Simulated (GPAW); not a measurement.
The Si K edge of atom 2 in SiOs (Pm-3m), with 8 Os at 2.54 Å and 6 Si at 2.94 Å (cube and octahedron, as in bcc, site symmetry m-3m), was computed in 2 ways: excited-electron core hole (neutral cell) and no core hole. Program and functional: GPAW, LDA, without spin-orbit coupling, Gaussian full width 0.9 eV up to 4 eV, rising linearly to 3.5 eV at 25 eV; cells of 2 and 18 atoms (the run without a hole in the smaller).

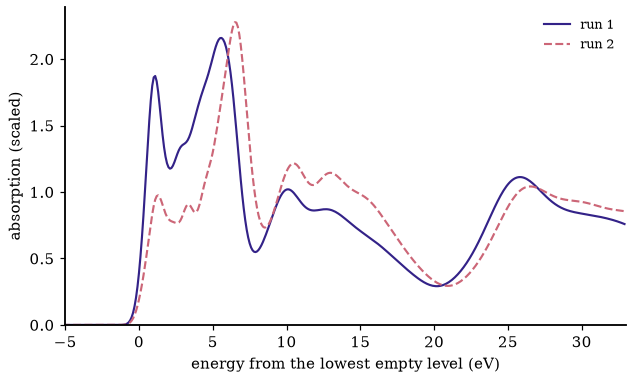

Each run is counted from its own lowest empty level or Fermi level and scaled to a mean of 1 over its first 20 eV.

**Question.** Which run is which?

Run 1: excited-electron core hole (neutral cell) (area from −2 to 6 eV 9.5, main maxima 1.1 eV (1.87), 5.6 eV (2.16) and 10.1 eV (1.02)). Run 2: no core hole (area from −2 to 6 eV 5.9, main maxima 1.3 eV (0.98), 6.5 eV (2.28), 10.5 eV (1.22) and 13.0 eV (1.14)). With each curve scaled to its own mean, the area from −2 to 6 eV with the hole is 9.5 against 5.9, and the centre of weight from −1 to 20 eV moves by -1.5 eV: the hole pulls the absorber's empty states down.

Wall times of the underlying runs (GPAW, LDA, SiOs, cutoff 430 eV), all on 4 MPI ranks of Arm Neoverse N1, shared host:

| run | atoms | k-mesh | spectrum's k-mesh | empty bands | core hole | wall time |
| --- | --- | --- | --- | --- | --- | --- |
| SCF | 2 | 8×8×8 | – | – | – | 6 s |
| core-level spectrum | 2 | 12×12×12 | 10×10×10 | 23 | – | 18 s |
| core-level spectrum | 18 | 4×4×4 | 6×6×6 | 183 | XCH | 38 min |

[Hosts, paths, dates, database ids (printed as entryN), source tags and the programs' standing remarks are cut or masked in the printed files.]

[Lists of maxima count a maximum above −3 eV only where it reaches 4 % of the highest in the window and stands out from its surroundings by 2 % of it (1.5 % where it reaches 55 %); shoulders and weaker maxima are passed over, and of the rest the first, up to two pre-edge ones and the few strongest are named.]
